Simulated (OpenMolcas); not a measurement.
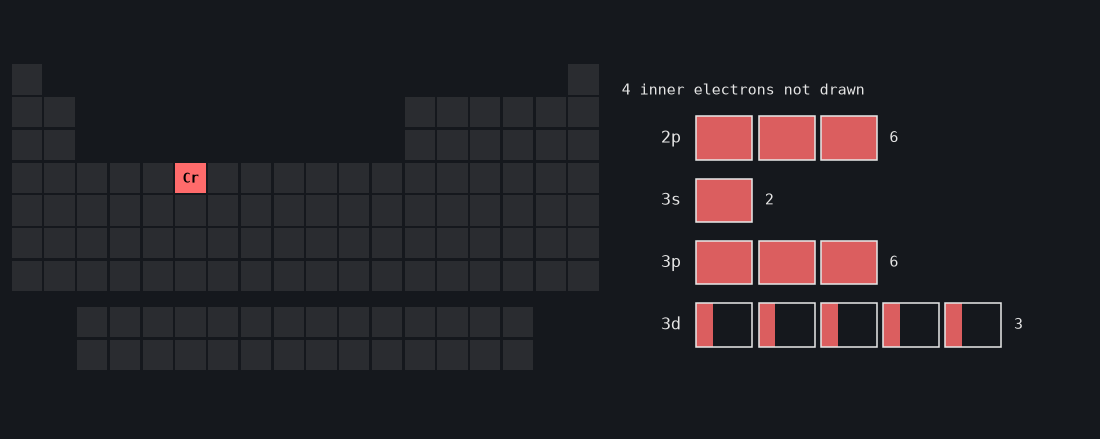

Fig. 1: Left, the place of chromium in the periodic table; right, the outer shells of the leading configuration of the lowest level: a box for each of the 2l + 1 orbitals, shaded by the share of the shell that is filled, with the electron count at the right.

**Multiconfigurational calculation, with input and output: Cr³⁺**

System: Cr³⁺, among 4 point charges of −2 e at 1.91 Å, tetrahedron (Td), whose field is part of the energies.
Method: state-averaged SS-CASPT2, IPEA shift 0.25, imaginary shift 0.1 hartree, closed shells 3s 3p correlated, active space 3 electrons in the shell 3d, basis ANO-RCC-VTZP, DKH2 scalar Hamiltonian, spin-orbit coupling by RASSI with atomic mean-field integrals (OpenMolcas).

Input file:
```
&GATEWAY
Coord
1

Cr 0.0 0.0 0.0
Basis=ANO-RCC-VTZP
Group=NoSym
NoMove
AngMom=0.0 0.0 0.0
AMFI
XField
4 Angstrom 0
1.102739 1.102739 1.102739 -2.000000
1.102739 -1.102739 -1.102739 -2.000000
-1.102739 1.102739 -1.102739 -2.000000
-1.102739 -1.102739 1.102739 -2.000000
&SEWARD
&RASSCF
FileOrb=start.orb
Symmetry=1
Spin=4
nActEl=3 0 0
Inactive=9
Ras2=5
CIRoot=10 10 1
SDav=10
CIMx=300
Iter=120 100
PrWF=0.3
OrbListing=Nothing
MaxOrb=0
>>> COPY $Project.JobIph JOB001
&RASSCF
FileOrb=start.orb
Symmetry=1
Spin=2
nActEl=3 0 0
Inactive=9
Ras2=5
CIRoot=40 40 1
SDav=40
CIMx=300
Iter=120 100
PrWF=0.3
OrbListing=Nothing
MaxOrb=0
>>> COPY $Project.JobIph JOB002
&RASSI
NrOfJobIphs=2 10 40
1 2 3 4 5 6 7 8 9 10
1 2 3 4 5 6 7 8 9 10 11 12 13 14 15 16 17 18 19 20 21 22 23 24 25 26 27
28 29 30 31 32 33 34 35 36 37 38 39 40
IphNames
JOB001
JOB002
EJob
SpinOrbit
DIPRint=1.0
SOCoupling=1000.0
Subsets=2
Property=9
'ANGMOM' 1 'ANGMOM' 2 'ANGMOM' 3 'MLTPL  1' 1 'MLTPL  1' 2 'MLTPL  1' 3
'AMFI' 1 'AMFI' 2 'AMFI' 3
SOProperty=3
'ANGMOM' 1 'ANGMOM' 2 'ANGMOM' 3
>>> COPY JOB001 $Project.JobIph
&CASPT2
Multistate=10 1 2 3 4 5 6 7 8 9 10
NoMult
Frozen=5
IPEA=0.25
Imaginary=0.1
MaxIter=60
WThr=0.0 0.3 0.05
PrWF=0.5
NoMix
>>> COPY JOB002 $Project.JobIph
&CASPT2
Multistate=40 1 2 3 4 5 6 7 8 9 10 11 12 13 14 15 16 17 18 19 20 21 22
23 24 25 26 27 28 29 30 31 32 33 34 35 36 37 38 39 40
NoMult
Frozen=5
IPEA=0.25
Imaginary=0.1
MaxIter=60
WThr=0.0 0.3 0.05
PrWF=0.5
NoMix
```

The file start.orb holds starting orbitals from an earlier step. A driver script formed the levels outside the program, from RASSI's spin-orbit matrix and the CASPT2 energies (for multi-state variants, the effective Hamiltonian), averaged over the components of each term or state. The log and the time are those of the CASPT2 step.

The program's output (extracts):
```
--- CASPT2 ---
Orbital specifications:
      -----------------------

      Symmetry species                           1
                                                 a
      Frozen orbitals                            5
      Inactive orbitals                          4
      Active orbitals                            5
      Secondary orbitals                        45
      Deleted orbitals                           0
      Number of basis functions                 59
Type of calculation                        SS-CASPT2
      Fock operator                              state-specific
      IPEA shift                                 0.25
      Real shift                                 0.00
      Imaginary shift                            0.10
      The input orbitals will be transformed to quasi-canonical
Reference energy:       -1054.4368442003
      E2 (Non-variational):      -0.3353544020
      Shift correction:          -0.0000789695
      E2 (Variational):          -0.3354333714
      Total energy:           -1054.7722775718
      Residual norm:              0.0000000735
      Reference weight:           0.95679
      Contributions to the CASPT2 correlation energy
      Active & Virtual Only:         -0.0205610657
      One Inactive Excited:          -0.1530254685
      Two Inactive Excited:          -0.1617678678
Reference energy:       -1054.4368442003
      E2 (Non-variational):      -0.3354290941
      Shift correction:          -0.0000791752
      E2 (Variational):          -0.3355082693
      Total energy:           -1054.7723524696
      Residual norm:              0.0000000754
      Reference weight:           0.95676
      Contributions to the CASPT2 correlation energy
      Active & Virtual Only:         -0.0205708254
      One Inactive Excited:          -0.1530681292
      Two Inactive Excited:          -0.1617901395
::    CASPT2 Root  1     Total energy:  -1054.77227757
::    CASPT2 Root  2     Total energy:  -1054.77235247
::    CASPT2 Root  3     Total energy:  -1054.77188887
::    CASPT2 Root  4     Total energy:  -1054.76788584
::    CASPT2 Root  5     Total energy:  -1054.76719763
::    CASPT2 Root  6     Total energy:  -1054.76712940
::    CASPT2 Root  7     Total energy:  -1054.75578515
::    CASPT2 Root  8     Total energy:  -1054.70435705
::    CASPT2 Root  9     Total energy:  -1054.70424554
::    CASPT2 Root 10     Total energy:  -1054.70414569
--- CASPT2 ---
Orbital specifications:
      -----------------------

      Symmetry species                           1
                                                 a
      Frozen orbitals                            5
      Inactive orbitals                          4
      Active orbitals                            5
      Secondary orbitals                        45
      Deleted orbitals                           0
      Number of basis functions                 59
Type of calculation                        SS-CASPT2
      Fock operator                              state-specific
      IPEA shift                                 0.25
      Real shift                                 0.00
      Imaginary shift                            0.10
      The input orbitals will be transformed to quasi-canonical
Reference energy:       -1054.3555746081
      E2 (Non-variational):      -0.3476575619
      Shift correction:          -0.0001069549
      E2 (Variational):          -0.3477645168
      Total energy:           -1054.7033391248
      Residual norm:              0.0000002553
      Reference weight:           0.95321
      Contributions to the CASPT2 correlation energy
      Active & Virtual Only:         -0.0273886139
      One Inactive Excited:          -0.1562838372
      Two Inactive Excited:          -0.1639851108
Reference energy:       -1054.3555746081
      E2 (Non-variational):      -0.3476432110
      Shift correction:          -0.0001066811
      E2 (Variational):          -0.3477498921
      Total energy:           -1054.7033245002
      Residual norm:              0.0000002562
      Reference weight:           0.95321
      Contributions to the CASPT2 correlation energy
      Active & Virtual Only:         -0.0273838174
      One Inactive Excited:          -0.1562757848
      Two Inactive Excited:          -0.1639836089
::    CASPT2 Root  1     Total energy:  -1054.70333912
::    CASPT2 Root  2     Total energy:  -1054.70332450
::    CASPT2 Root  3     Total energy:  -1054.70482895
::    CASPT2 Root  4     Total energy:  -1054.70468875
::    CASPT2 Root  5     Total energy:  -1054.70479528
::    CASPT2 Root  6     Total energy:  -1054.70267487
::    CASPT2 Root  7     Total energy:  -1054.70253484
::    CASPT2 Root  8     Total energy:  -1054.70255139
::    CASPT2 Root  9     Total energy:  -1054.70093716
::    CASPT2 Root 10     Total energy:  -1054.68319876
::    CASPT2 Root 11     Total energy:  -1054.68332923
::    CASPT2 Root 12     Total energy:  -1054.68307614
::    CASPT2 Root 13     Total energy:  -1054.67598714
::    CASPT2 Root 14     Total energy:  -1054.67597802
::    CASPT2 Root 15     Total energy:  -1054.67586733
::    CASPT2 Root 16     Total energy:  -1054.67666889
::    CASPT2 Root 17     Total energy:  -1054.67664064
::    CASPT2 Root 18     Total energy:  -1054.67666449
::    CASPT2 Root 19     Total energy:  -1054.67375401
::    CASPT2 Root 20     Total energy:  -1054.67346518
::    CASPT2 Root 21     Total energy:  -1054.66882298
::    CASPT2 Root 22     Total energy:  -1054.66884487
::    CASPT2 Root 23     Total energy:  -1054.66878625
::    CASPT2 Root 24     Total energy:  -1054.67471716
::    CASPT2 Root 25     Total energy:  -1054.67477259
::    CASPT2 Root 26     Total energy:  -1054.67170882
::    CASPT2 Root 27     Total energy:  -1054.67176741
::    CASPT2 Root 28     Total energy:  -1054.67176830
::    CASPT2 Root 29     Total energy:  -1054.61326620
::    CASPT2 Root 30     Total energy:  -1054.61323685
```

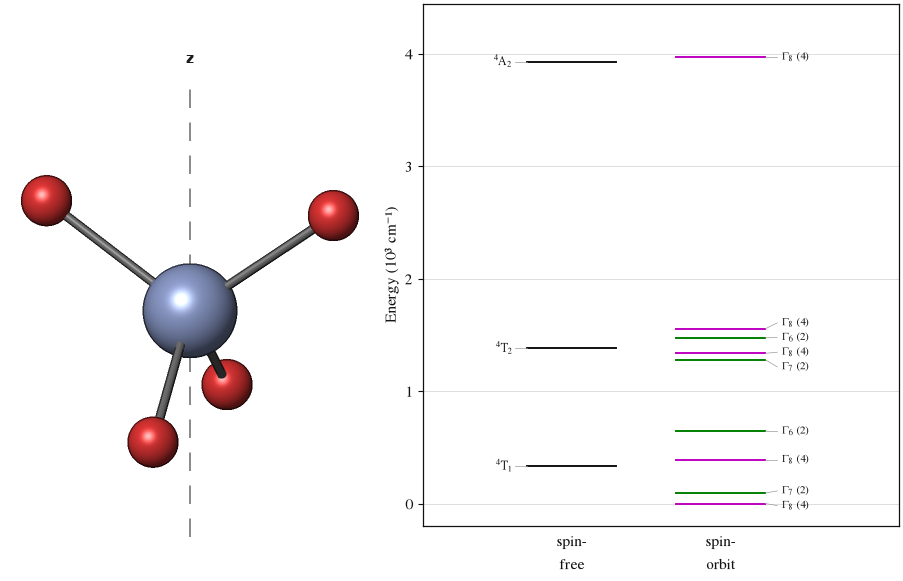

Fig. 2: Cr³⁺ (3d³) among 4 point charges of −2 e at 1.91 Å, arranged as: tetrahedron (Td), with its levels. Labels give the representation in O, Td, D4 or D3 as the site allows (double group for half-integer spin) where it could be assigned and, in brackets, the degeneracy; spin-free states, where drawn, share the zero of the spin-orbit levels. The ground level is Γ₈, 4-fold degenerate, 100 % from states of spin multiplicity 4. The next level lies at 94 cm⁻¹ (Γ₇). The lowest spin-free state is ⁴T₁, from the free-ion F term; of the same spin there follow at 1,050 cm⁻¹ (⁴T₂) and 3,600 cm⁻¹ (⁴A₂) above it.

Summary:

| quantity | value |
| --- | --- |
| outcome | converged |
| energy of the lowest spin-free term | −1054.77217 hartree |
| energy of the lowest spin-orbit level | −1054.77369 hartree |
| CASPT2 correlation energy | −0.3353 hartree |
| largest spread among components of a term | 166.0 cm⁻¹ |
| lowest reference weight | 0.944 |
| hardware | 1 CPU thread, shared host |
| wall time | 14 s |

Notes:

The components of ⁴T2, which symmetry makes degenerate, are split by 166 cm⁻¹ in CASPT2, and those of 4 more by over 50 cm⁻¹. This is an artefact; the levels of such states rest on averages and are uncertain by about as much. Caveats: point charges lack covalency, field too small at true ligand charges.
